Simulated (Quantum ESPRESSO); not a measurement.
# F K-edge XANES of CaF2 (Fluorite, Fm-3m), part 2 of 4

What does one-electron theory with a core hole give for the F K edge of CaF2 (Fluorite, Fm-3m)?

Quantum ESPRESSO 7.5; X-ray absorption near-edge structure, plane-wave PAW PBE, one-electron final states by a Lanczos continued fraction.

So far. Step 2 (Ground state of the crystal): The mesh shows a gap of 7.29 eV, so the hole is first treated in a charged cell, without the excited electron. Step 3 (Spectrum without a core hole, F atom 2): Main maxima below 24 eV (height): 1.3 eV (1.22), 3.7 eV (2.30), 7.3 eV (1.23), 8.1 eV (1.22), 10.3 eV (1.46) and 18.3 eV (1.24). A K edge sees empty p states on the absorber.

## (6) The atom with a core hole

Level of this step: all-electron atom with a core hole and its PAW potential, PBE, scalar-relativistic (Quantum ESPRESSO).

The frozen core must hold the hole, so the absorber gets a data set of its own.

F.pbe-n-kjpaw-1sch.ld1.in reads:

```
&input
   title='F', zed=9., rel=1, iswitch=3, dft='PBE',
   config='1s1 2s2 2p6'
/
&inputp
   file_pseudopw='F.pbe-n-kjpaw-1sch.UPF', author='',
   lpaw=.true.,
   pseudotype=3,
   lloc=-1,
   rcloc=0.9,
   which_augfun='PSQ',
   rmatch_augfun_nc=.true.,
   nlcc=.true.,
   new_core_ps=.true.,
   rcore=0.7,
   tm=.true.,
   zval=8,
   lgipaw_reconstruction=.true., use_paw_as_gipaw=.true.
/
4
2S  1  0  2.00  0.00  1.00  1.30  0.0
2S  1  0  0.00  0.40  1.00  1.30  0.0
2P  2  1  6.00  0.00  0.90  1.40  0.0
2P  2  1  0.00  0.15  0.90  1.40  0.0
```

The run is started by

```bash
ld1.x < F.pbe-n-kjpaw-1sch.ld1.in > F.pbe-n-kjpaw-1sch.ld1.out
```

The log of the run:

```text
     [... banner and references ...]
PAW data will be used for GIPAW calculation
     --------------------------- All-electron run ----------------------------

     F
     scalar relativistic calculation

     atomic number is  9.00
     dft =PBE   lsd =0 sic =0 latt =0  beta=0.20 tr2=1.0E-14
     Exchange-correlation= PBE
                           (   1   4   3   4   0   0   0)
     mesh =1105 r(mesh) =  99.76081 a.u. xmin = -7.00 dx = 0.01250
     1 Ry =  13.60569312 eV, c = 137.03599908

     n l     nl                  e(Ry)          e(Ha)          e(eV)
     1 0     1S 1( 1.00)       -53.7176       -26.8588      -730.8650
     2 0     2S 1( 2.00)        -2.3873        -1.1937       -32.4815
     2 1     2P 1( 6.00)        -1.0158        -0.5079       -13.8204

     final scf error:  9.3E-16 reached in  26 iterations

     Etot =    -149.136729 Ry,     -74.568364 Ha,   -2029.108564 eV

     Ekin =     148.815989 Ry,      74.407994 Ha,    2024.744676 eV
     Encl =    -370.415504 Ry,    -185.207752 Ha,   -5039.759674 eV
     Eh   =      89.485097 Ry,      44.742548 Ha,    1217.506763 eV
     Exc  =     -17.022310 Ry,      -8.511155 Ha,    -231.600329 eV

     normalization and overlap integrals

     s(1S/1S) =  1.000000  <r> =   0.1706  <r2> =    0.0392  r(max) =   0.1111
     s(1S/2S) = -0.000309
     s(2S/2S) =  1.000000  <r> =   0.9474  <r2> =    1.0970  r(max) =   0.7155
     s(2P/2P) =  1.000000  <r> =   0.9769  <r2> =    1.2797  r(max) =   0.6236

     ------------------------ End of All-electron run ------------------------

     --------------------- Generating PAW atomic setup --------------------

      Generating local potential from pseudized AE potential:
      Matching radius rcloc =   0.9000

[...]
(   1   4   3   4   0   0   0)
     mesh =1105 r(mesh) =  99.76081 a.u. xmin = -7.00 dx = 0.01250
     1 Ry =  13.60569312 eV, c = 137.03599908

     n l     nl                  e(Ry)          e(Ha)          e(eV)
[...]
final scf error:  9.3E-16 reached in  26 iterations

     Etot =    -149.136729 Ry,     -74.568364 Ha,   -2029.108564 eV

     Ekin =     148.815989 Ry,      74.407994 Ha,    2024.744676 eV
     Encl =    -370.415504 Ry,    -185.207752 Ha,   -5039.759674 eV
     Eh   =      89.485097 Ry,      44.742548 Ha,    1217.506763 eV
     Exc  =     -17.022310 Ry,      -8.511155 Ha,    -231.600329 eV

     normalization and overlap integrals

     s(1S/1S) =  1.000000  <r> =   0.1706  <r2> =    0.0392  r(max) =   0.1111
     s(1S/2S) = -0.000309
     s(2S/2S) =  1.000000  <r> =   0.9474  <r2> =    1.0970  r(max) =   0.7155
     s(2P/2P) =  1.000000  <r> =   0.9769  <r2> =    1.2797  r(max) =   0.6236

     ------------------------ End of All-electron run ------------------------

     ---------------------- Testing the pseudopotential ----------------------

     F
     scalar relativistic calculation

     atomic number is  9.00   valence charge is  8.00
     dft = SLA  PW   PBX  PBC   lsd =0 sic =0 latt =0  beta=0.20 tr2=1.0E-14
     mesh =1105 r(mesh) =  99.76081 xmin = -7.00 dx = 0.01250

     n l     nl             e AE (Ry)        e PS (Ry)    De AE-PS (Ry)
     1 0     2S   1( 2.00)       -2.38734       -2.38734        0.00000
     2 1     2P   1( 6.00)       -1.01578       -1.01578        0.00000

     eps = 4.1E-17  iter =  4

     Etot =    -149.136729 Ry,     -74.568364 Ha,   -2029.108564 eV
     Etotps =   -73.600392 Ry,     -36.800196 Ha,   -1001.384345 eV

     Ekin =      70.206890 Ry,      35.103445 Ha,     955.213402 eV
     Encl =    -188.305643 Ry,     -94.152822 Ha,   -2562.028797 eV
     Ehrt =      61.520669 Ry,      30.760335 Ha,     837.031343 eV
     Ecxc =     -17.022308 Ry,      -8.511154 Ha,    -231.600293 eV
     (Ecc =      -0.030274 Ry,      -0.015137 Ha,      -0.411898 eV)

     ---------------------- End of pseudopotential test ----------------------
```

It took 0.66 s on 1 MPI rank of Arm Neoverse V1, shared host; peak memory 0.12 GiB.

Removing the core electron and adding it to the valence shell costs the free atom 685.1 eV.

## (7) Supercell with FCH, F atom 2

The holes are 5.5 Å apart. The excited electron is left out and a uniform background balances the charge.

scf.in reads:

```
&control
   calculation='scf', prefix='x', pseudo_dir='../pp', outdir='tmp', tprnfor=.true.
/
&system
   ibrav=0, nat=12, ntyp=3, nbnd=52
   ecutwfc=57, ecutrho=360
   occupations='fixed'
   tot_charge=1
/
&electrons
   conv_thr=1.2e-07, electron_maxstep=120
   mixing_beta=0.5
/
ATOMIC_SPECIES
Ca 1.0 Ca.pbe-spn-kjpaw.UPF
F0 1.0 F.pbe-n-kjpaw-1sch.UPF
F 1.0 F.pbe-n-kjpaw.UPF
CELL_PARAMETERS angstrom
  0.00000000 -5.46200000 0.00000000
  -5.46200000 0.00000000 0.00000000
  0.00000000 0.00000000 -5.46200000
ATOMIC_POSITIONS crystal
Ca   0.00000000 0.00000000 0.00000000
Ca   0.50000000 0.00000000 0.50000000
Ca   0.00000000 0.50000000 0.50000000
Ca   0.50000000 0.50000000 0.00000000
F0   0.25000000 0.25000000 0.25000000
F    0.75000000 0.25000000 0.75000000
F    0.25000000 0.75000000 0.75000000
F    0.75000000 0.75000000 0.25000000
F    0.75000000 0.75000000 0.75000000
F    0.25000000 0.75000000 0.25000000
F    0.75000000 0.25000000 0.25000000
F    0.25000000 0.25000000 0.75000000
K_POINTS automatic
4 4 4 0 0 0
```

The run is started by

```bash
OMP_NUM_THREADS=1 mpirun --oversubscribe --bind-to none -np 4 pw.x -nk 4 -in scf.in > scf.out
```

The log of the run:

```text
     [... banner and references ...]
[banner, memory and clock lines left out]
using ibrav=0 with symmetry is DISCOURAGED, use correct ibrav instead

     G-vector sticks info

     bravais-lattice index     =            0
     lattice parameter (alat)  =      10.3217  a.u.
     unit-cell volume          =    1099.6429 (a.u.)^3
     number of atoms/cell      =           12
     number of atomic types    =            3
     number of electrons       =        96.00
     number of Kohn-Sham states=           52
     kinetic-energy cutoff     =      57.0000  Ry
     charge density cutoff     =     360.0000  Ry
     scf convergence threshold =      1.2E-07
     mixing beta               =       0.5000
     number of iterations used =            8  plain     mixing
     Exchange-correlation= SLA  PW   PBX  PBC
                           (   1   4   3   4   0   0   0)

     celldm(1)=  10.321684  celldm(2)=   0.000000  celldm(3)=   0.000000
     celldm(4)=   0.000000  celldm(5)=   0.000000  celldm(6)=   0.000000

     crystal axes: (cart. coord. in units of alat)
               a(1) = (   0.000000  -1.000000   0.000000 )
               a(2) = (  -1.000000   0.000000   0.000000 )
               a(3) = (   0.000000   0.000000  -1.000000 )

     reciprocal axes: (cart. coord. in units 2 pi/alat)
               b(1) = ( -0.000000 -1.000000 -0.000000 )
               b(2) = ( -1.000000 -0.000000 -0.000000 )
               b(3) = ( -0.000000 -0.000000 -1.000000 )

     PseudoPot. #1 for Ca:     Pseudo is Projector augmented-wave + core cor, Zval = 10.0

     ../pp/F.pbe-n-kjpaw-1sch.UPF
     Pseudo is Projector augmented-wave + core cor, Zval =  8.0
     Shape of augmentation charge: PSQ
[...]
estimated scf accuracy    <       0.00000486 Ry

     iteration # 11     ecut=    57.00 Ry     beta= 0.50
     Davidson diagonalization with overlap
     ethr =  5.06E-09,  avg # of iterations =  5.2

     End of self-consistent calculation

          k =-0.0000-0.0000-0.0000 (  8025 PWs)   bands (ev):

   -32.5394 -32.4890 -32.4890 -32.4890 -25.7078 -16.6724 -16.6724 -16.3158
   -15.9559 -15.6175 -15.6175 -15.1400 -13.7114 -13.7114 -13.7114 -13.5049
   -13.5049 -13.5049 -13.4298 -13.4298 -13.4298 -13.0182 -12.7108 -12.7108
    -6.9290  -6.9290  -6.9290   1.2155   1.2155   1.2155   1.9069   1.9069
     1.9069   2.0471   2.0471   2.0471   2.3830   2.3830   2.3830   3.4575
     3.4575   3.4575   3.6399   3.6399   3.6399   3.9714   3.9714   3.9714
    10.4632  11.5259  11.5259  11.5259

     [... bands of 9 further k-points ...]

     highest occupied, lowest unoccupied level (ev):     3.9714   10.4632

!    total energy              =   -1025.70126386 Ry
     total all-electron energy =     -6993.210717 Ry
     estimated scf accuracy    <       0.00000010 Ry

     The total energy is the sum of the following terms:
     one-electron contribution =    -278.03053544 Ry
     hartree contribution      =     193.24628918 Ry
     xc contribution           =    -127.85909294 Ry
     ewald contribution        =    -489.73352031 Ry
     one-center paw contrib.   =    -323.32440435 Ry

     convergence has been achieved in  11 iterations

     Forces acting on atoms (cartesian axes, Ry/au):

     atom    1 type  1   force =     0.05430735    0.05430735    0.05430735
     atom    2 type  1   force =     0.05430735   -0.05430735   -0.05430735
     atom    3 type  1   force =    -0.05430735    0.05430735   -0.05430735
[...]
atom   11 type  3   force =    -0.00000000   -0.00000000   -0.00000000
     atom   12 type  3   force =    -0.00000000   -0.00000000   -0.00000000

     Total force =     0.188126     Total SCF correction =     0.001016

     XML data file, charge density, pseudopotentials, collected wavefunctions
```

Wall time 50 s (4 MPI ranks); peak memory 0.27 GiB.

Energy with the hole: -95147.479 eV, cores included.

## (8) Spectrum with FCH, F atom 2

The Lanczos recursion gives the spectrum without computing empty bands; each polarisation needs a run of its own on the full k mesh. xe0 is set between filled and empty states, and states below it are cut. The file of filecore holds the core orbital, taken from the hole-free data set.

xspectra.in reads:

```
&input_xspectra
   calculation='xanes_dipole', edge='K'
   prefix='x', outdir='tmp', xiabs=2, xe0=7.2173
   xonly_plot=.false., x_save_file='xanes.sav'
   xniter=3000, xcheck_conv=20, xerror=0.005
   xcoordcrys=.false., xepsilon(1)=1, xepsilon(2)=0, xepsilon(3)=0
/
&plot
   xnepoint=413, xemin=-10, xemax=45, terminator=.true., cut_occ_states=.true.
   xgamma=0.4
/
&pseudos
   filecore='../F.wfc'
/
&cut_occ
   cut_desmooth=0.1, cut_stepl=0.05, cut_stepu=0.05, cut_ierror=1e-5
/
4 4 4 0 0 0
```

The run is started by

```bash
OMP_NUM_THREADS=1 mpirun --oversubscribe --bind-to none -np 4 xspectra.x -nk 4 -in xspectra.in > xspectra.out
```

The log of the run:

```text
     [... banner and references ...]
Reading input_file

     calculation: xanes_dipole

     xepsilon  [cartesian coordinates]:   1.000000   0.000000   0.000000

     xonly_plot: FALSE
        => complete calculation: Lanczos + spectrum plot

     filecore (core-wavefunction file): ../F.wfc

     main plot parameters:
        cut_occ_states: TRUE
        gamma_mode:  constant
        -> using xgamma [eV]:  0.40
        xemin [eV]: -10.00
        xemax [eV]:  45.00
        xnepoint:  413
        xe0 [eV]:   7.217300 (energy zero read in input file)

     WARNING: variable ef_r is obsolete

                      Reading SCF save directory: x.save

     tmp/x.save/

     Exchange-correlation= PBE
                           (   1   4   3   4   0   0   0)

     G-vector sticks info

                           Getting the Fermi energy

     From SCF save directory:
        ehomo [eV]:    3.9714 (highest occupied level)
        elumo [eV]:   10.4632 (lowest occupied level)
        ef    [eV]:    3.9714

     -> ef (in eV) will be written in x_save_file

                           Energy zero of the spectrum

     -> ef will NOT be used as energy zero of the spectrum
       (because xe0 read in input file)

     G-vector sticks info

     bravais-lattice index     =            0
     lattice parameter (alat)  =      10.3217  a.u.
     unit-cell volume          =    1099.6429 (a.u.)^3
     number of atoms/cell      =           12
     number of atomic types    =            3
     number of electrons       =        96.00
     number of Kohn-Sham states=           52
     kinetic-energy cutoff     =      57.0000  Ry
     charge density cutoff     =     360.0000  Ry
     Exchange-correlation= PBE
                           (   1   4   3   4   0   0   0)

     celldm(1)=  10.321684  celldm(2)=   0.000000  celldm(3)=   0.000000
     celldm(4)=   0.000000  celldm(5)=   0.000000  celldm(6)=   0.000000

     crystal axes: (cart. coord. in units of alat)
               a(1) = (   0.000000  -1.000000   0.000000 )
               a(2) = (  -1.000000   0.000000   0.000000 )
               a(3) = (   0.000000   0.000000  -1.000000 )

     reciprocal axes: (cart. coord. in units 2 pi/alat)
               b(1) = ( -0.000000 -1.000000 -0.000000 )
               b(2) = ( -1.000000 -0.000000 -0.000000 )
               b(3) = ( -0.000000 -0.000000 -1.000000 )

     PseudoPot. #1 for Ca:     Pseudo is Projector augmented-wave + core cor, Zval = 10.0

     ../pp/F.pbe-n-kjpaw-1sch.UPF
     Pseudo is Projector augmented-wave + core cor, Zval =  8.0
     Shape of augmentation charge: PSQ
     Using radial grid of 1105 points,  4 beta functions with:
                l(1) =   0
                l(2) =   0
                l(3) =   1
                l(4) =   1
     Q(r) pseudized with 0 coefficients

     ../pp/F.pbe-n-kjpaw.UPF
     Pseudo is Projector augmented-wave + core cor, Zval =  7.0
     Shape of augmentation charge: PSQ
     Using radial grid of 1105 points,  4 beta functions with:
                l(1) =   0
                l(2) =   0
                l(3) =   1
                l(4) =   1
     Q(r) pseudized with 0 coefficients

     atomic species   valence    mass     pseudopotential
     Ca               10.00     1.00000     Ca( 1.00)
     F0                8.00     1.00000     F ( 1.00)
     F                 7.00     1.00000     F ( 1.00)

     24 Sym. Ops. (no inversion) found

   Cartesian axes

     site n.     atom                  positions (alat units)
         1        Ca     tau(   1) = (   0.0000000   0.0000000   0.0000000  )
         2        Ca     tau(   2) = (   0.0000000  -0.5000000  -0.5000000  )
         3        Ca     tau(   3) = (  -0.5000000   0.0000000  -0.5000000  )
         4        Ca     tau(   4) = (  -0.5000000  -0.5000000   0.0000000  )
         5        F0     tau(   5) = (  -0.2500000  -0.2500000  -0.2500000  )
         6        F      tau(   6) = (  -0.2500000  -0.7500000  -0.7500000  )
         7        F      tau(   7) = (  -0.7500000  -0.2500000  -0.7500000  )
[...]
k(    3) = (  -0.0000000  -0.0000000  -0.5000000), wk =   0.0312500
        k(    4) = (  -0.0000000  -0.0000000  -0.7500000), wk =   0.0312500
        k(    5) = (  -0.2500000  -0.0000000  -0.0000000), wk =   0.0312500
[...]
k(   62) = (  -0.7500000  -0.7500000  -0.2500000), wk =   0.0312500
        k(   63) = (  -0.7500000  -0.7500000  -0.5000000), wk =   0.0312500
        k(   64) = (  -0.7500000  -0.7500000  -0.7500000), wk =   0.0312500

     Dense  grid:   126923 G-vectors     FFT dimensions: (  64,  64,  64)

     Smooth grid:    63989 G-vectors     FFT dimensions: (  50,  50,  50)

     The potential is recalculated from file :
     tmp/x.save/charge-density

     Starting wfcs are   64 atomic wfcs
     Checking if some PAW data can be deallocated...

               Reading core wavefunction file for the absorbing atom

     ../F.wfc successfully read

                              Attributing the PAW radii
                     for the absorbing atom [units: Bohr radius]

        PAW proj 1: r_paw(l= 0)= 1.95  (1.5*r_cut)
        PAW proj 2: r_paw(l= 0)= 1.95  (1.5*r_cut)
        PAW proj 3: r_paw(l= 1)= 2.10  (1.5*r_cut)
        PAW proj 4: r_paw(l= 1)= 2.10  (1.5*r_cut)

        NB: The calculation will not necessary use all these r_paw values.
            - For a edge in the electric-dipole approximation,
              only the r_paw(l=1) values are used.
            - For a K edge in the electric-quadrupole approximation,
              only the r_paw(l=2) values are used.

            - For a L2 or L3 edge in the electric-quadrupole approximation,

              all projectors (s, p and d) are used.

                          Starting XANES calculation
                     in the electric dipole approximation

     Method of calculation based on the Lanczos recursion algorithm
        - STEP 1: Construction of a kpoint-dependent Lanczos basis,
          in which the Hamiltonian is tridiagonal (each 'iter'
          corresponds to the calculation of one more Lanczos vector)
        - STEP 2: Calculation of the cross-section as a continued fraction
          averaged over the k-points.

     ... Begin STEP 1 ...

        Radial transition matrix element(s) used in the calculation of the
        initial vector of the Lanczos basis (|tilde{phi}_abs> normalized)
        | For PAW proj. (l=1) #1: radial matrix element =   0.145259052
        | For PAW proj. (l=1) #2: radial matrix element =   0.191705787

NB: the    16 k-point are not all listed below because npool=  4
        |-------------------------------------------------------------
        ! k-point #     1:  (-0.0000, -0.0000, -0.0000),  0.0312,   1
        |-------------------------------------------------------------
 okvan= T
        |   Norm of the initial Lanczos vector: 0.81894407E-01
        |   Estimated error at iter     20:   1.00000732
        |   Estimated error at iter     40:   0.30243781
        |   Estimated error at iter     60:   0.14518920
        |   Estimated error at iter     80:   0.07175706
        |   Estimated error at iter    100:   0.12975500
[...]
!   => CONVERGED at iter    240 with error=  0.00452615
        |-------------------------------------------------------------
        ! k-point #     2:  (-0.0000, -0.0000, -0.2500),  0.0312,   1
        |-------------------------------------------------------------
 okvan= T
        |   Norm of the initial Lanczos vector: 0.81896428E-01
[...]
!   => CONVERGED at iter    340 with error=  0.00331004
        |-------------------------------------------------------------
     [... 13 further k-points ...]
        ! k-point #    16:  (-0.7500, -0.0000, -0.7500),  0.0312,   1
        |-------------------------------------------------------------
 okvan= T
        |   Norm of the initial Lanczos vector: 0.81875311E-01
[...]
|   Estimated error at iter    360:   0.01037262
        |   Estimated error at iter    380:   0.00923777
        |   Estimated error at iter    400:   0.00557457
        !   => CONVERGED at iter    420 with error=  0.00404300

     Results of STEP 1 successfully written in x_save_file
     x_save_file name:
     ->  xanes.sav
     x_save_file version:  2

     ... End STEP 1 ...

     ... Begin STEP 2 ...

     The spectrum is calculated using the following parameters:
        xe0 [eV]:    7.2173
        the occupied states are elimintate from the spectrum
        xemin [eV]: -10.00
        xemax [eV]:  45.00
        xnepoint:  413
        constant broadening parameter [eV]:    0.400
        Core level energy [eV]:  -696.7
         (from electron binding energy of neutral atoms in X-ray data booklet)

     Cross-section successfully written in xanes.dat

     ... End STEP 2 ...

                                END JOB XSpectra
```

Wall time 54 s (4 MPI ranks); peak memory 0.2 GiB.

The F K spectrum, F atom 2, full core hole (charged cell) (energy from the lowest empty level; intensity scaled to a mean of 1 over the first 20 eV; the points at xe0, where the cut of filled states can leave a spike, are interpolated):

```
E (eV)  intensity
  -2.0       0.06
  -0.5       0.14
   1.0       1.10
   2.5       1.22
   4.0       1.36
   5.5       0.65
   7.0       1.31
   8.5       1.02
  10.0       1.20
  11.5       0.74
  13.0       0.78
  14.5       0.74
  16.0       0.71
  17.5       1.17
  19.0       0.71
  20.5       0.54
  22.0       0.44
  23.5       0.44
  25.0       0.78
  26.5       1.00
  28.0       1.39
  29.5       1.08
  31.0       0.89
```

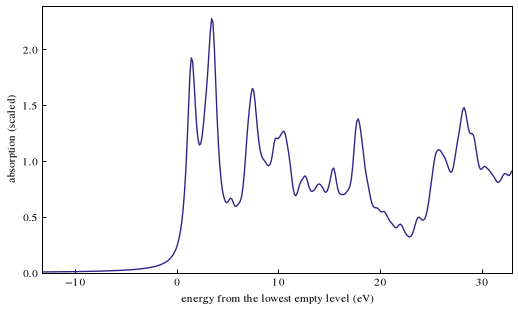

The F K edge, F atom 2, full core hole (charged cell): main maxima at 1.4, 3.4 and 7.4 eV.

Main maxima below 24 eV (height): 1.4 eV (1.92), 3.4 eV (2.28), 7.4 eV (1.65), 10.5 eV (1.27), 15.5 eV (0.94) and 17.9 eV (1.38). 

The hole costs E(hole) − E(ground) = 685.55 eV, and the lowest empty level of the hole cell lies at 10.46 eV, which puts the zero at 696.02 eV. One term is added: -9.97 eV, since the hole is spin-paired here and a spin-polarised one costs that much less in the free atom (computed apart). The photon energy is then 686.05 eV. The functional and the charged cell's background leave an error of a few eV in such absolute values.

(Part 2 of 4 ends here.)

[Banner, clock and machine lines of the logs are left out without a mark of their own.]

[Logs are printed without paths, hosts, clocks, repeated set-up lines and the standing remarks that a program may print on its own settings, such as how far it seeks lower states.]

[Hosts, paths, dates, database ids (printed as entryN), source tags and the programs' standing remarks are cut or masked in the printed files.]

[Lists of maxima count a maximum above −3 eV only where it reaches 4 % of the highest in the window and stands out from its surroundings by 2 % of it (1.5 % where it reaches 55 %); shoulders and weaker maxima are passed over, and of the rest the first, up to two pre-edge ones and the few strongest are named.]
